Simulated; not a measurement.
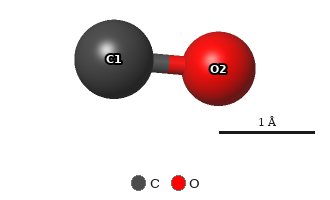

*The starting structure (ball-and-stick view, seen at a tilt; atoms are numbered from 1 in the order of the input).*

Bond lengths as drawn: C–O 1.12 Å.

**Run report: CO, geometry relaxation**

The run: geometry relaxation of CO. Method and program: RKS PBE0-D4/def2-TZVP.

Figures and captions count atoms from 1; the log counts them from 0 in places.

**What the program printed**
```
Functional definition: PBE0
  name "PBE0"
  cite "Adamo & Barone, J. Chem. Phys. 110, 6158 (1999) doi:10.1063/1.478522"
  cite "Perdew, Burke & Ernzerhof, Phys. Rev. Lett. 77, 3865 (1996) doi:10.1103/PhysRevLett.77.3865"
  parent pbe
  parameter a = 0.25
  parameter kappa = 0.804
  parameter beta = 0.06672455060314922
  exchange = (1 - a)*pbe_x(kappa = kappa, mu = beta*pi^2/3) + a*exact_x
  correlation = pbe_c(beta = beta)
331 factors; their error is unknown
mean field evaluation 1: about -3079.5648 eV, gradient 3.3e1 eV
mean field evaluation 2: about -3075.8378 eV, gradient 5.7e1 eV
mean field evaluation 4: about -3081.1592 eV, gradient 6.3e-1 eV
mean field evaluation 8: about -3081.1718 eV, gradient 1.5e-1 eV
mean field -3081.17182606 eV, -113.2309761143 hartree, gradient 2.2e-5 eV, S^2 0.000000; 0 other end points of the search recorded, 0 dependent functions left out
the calculation of the forces begins
reference -3081.17184200 eV, -113.2309767003 hartree; 7, 7 occupied and 55, 55 virtual orbitals, 331 factors
relax step   1: F+E_penalty+E_count = -3081.18042570 eV  Δ(F+E_penalty+E_count) = +0.000e0 eV  max|allowed force component| = 4.995e-2 eV/Å  Δτ_max = 0.0000 Å  (23 SCF iters, accepted)
these checks for a lower state are left out or cut short: starts, cluster_reference, orbital_swaps, neighbouring_geometries, increment
331 factors; their error is unknown
mean field evaluation 16: about -3081.1600 eV, gradient 1.8e-1 eV
mean field -3081.17184466 eV, -113.2309767979 hartree, gradient 1.9e-5 eV, S^2 0.000000; 0 other end points of the search recorded, 0 dependent functions left out
the calculation of the forces begins
reference -3081.17186061 eV, -113.2309773840 hartree; 7, 7 occupied and 55, 55 virtual orbitals, 331 factors
relax step   2: F+E_penalty+E_count = -3081.18044426 eV  Δ(F+E_penalty+E_count) = -1.856e-5 eV  max|allowed force component| = 9.219e-4 eV/Å  Δτ_max = 0.0003 Å  (28 SCF iters, accepted)
331 factors; their error is unknown
mean field evaluation 32: about -3075.8168 eV, gradient 5.7e1 eV
mean field -3081.17184466 eV, -113.2309767979 hartree, gradient 1.9e-5 eV, S^2 0.000000; 1 other end points of the search recorded, 0 dependent functions left out
the calculation of the forces begins
reference -3081.17186061 eV, -113.2309773840 hartree; 7, 7 occupied and 55, 55 virtual orbitals, 331 factors
Total energy: -3081.18046021 eV, -113.2312934136 hartree
Atom 0 at     0.353015     0.292702    -2.259109 Å, force    -0.000753    -0.000434    -0.000922 eV/Å
Atom 1 at    -0.314491    -0.091992    -3.076707 Å, force     0.000753     0.000434     0.000922 eV/Å
Dipole moment:    -0.015799    -0.009105    -0.019351 e Å
```

**Trajectory as extended XYZ (Å, eV, eV/Å), 2 frames, from step=1 to step=2**
```
2
Properties=species:S:1:pos:R:3:forces:R:3 step=1 energy=-3081.18043
C     0.3529    0.2926   -2.2593    0.0408   0.0235   0.0499
O    -0.3143   -0.0919   -3.0765   -0.0408  -0.0235  -0.0499
2
Properties=species:S:1:pos:R:3:forces:R:3 step=2 energy=-3081.18044
C     0.3530    0.2927   -2.2591   -0.0008  -0.0004  -0.0009
O    -0.3145   -0.0920   -3.0767    0.0008   0.0004   0.0009
```

The run was set up as follows.

**Input file**
```yaml
crystal:
  periodic: [false, false, false]
  atoms:
    - {symbol: C, position_ang: [0.352851, 0.292608, -2.259310]}
    - {symbol: O, position_ang: [-0.314327, -0.091898, -3.076506]}
basis:
  gaussian: {orbitals: def2-TZVP}
hamiltonian: {xc: pbe0, dispersion: d4}
relax: {f_tol: 0.005, max_steps: 200}
```

Run as:
```bash
dft run in.yaml --threads 4 --pin off --events-out ev --progress --plain --max-ram 9574MiB
```

**Results in brief**

```json
{"quantity": "outcome", "value": "converged"}
{"quantity": "total energy", "value": "−3081.1805 eV"}
{"quantity": "mean-field energy", "value": "−3081.1719 eV"}
{"quantity": "dispersion energy", "value": "−0.0086 eV"}
{"quantity": "SCF solution under orbital rotations", "value": "stable"}
{"quantity": "largest force (length of the vector) at the end", "value": "0.001 eV/Å"}
{"quantity": "dipole moment", "value": "0.13 D"}
{"quantity": "hardware", "value": "4 threads of Intel Xeon @ 2.90GHz, 15 GiB of memory available, shared host"}
{"quantity": "peak memory", "value": "0.45 GiB"}
```
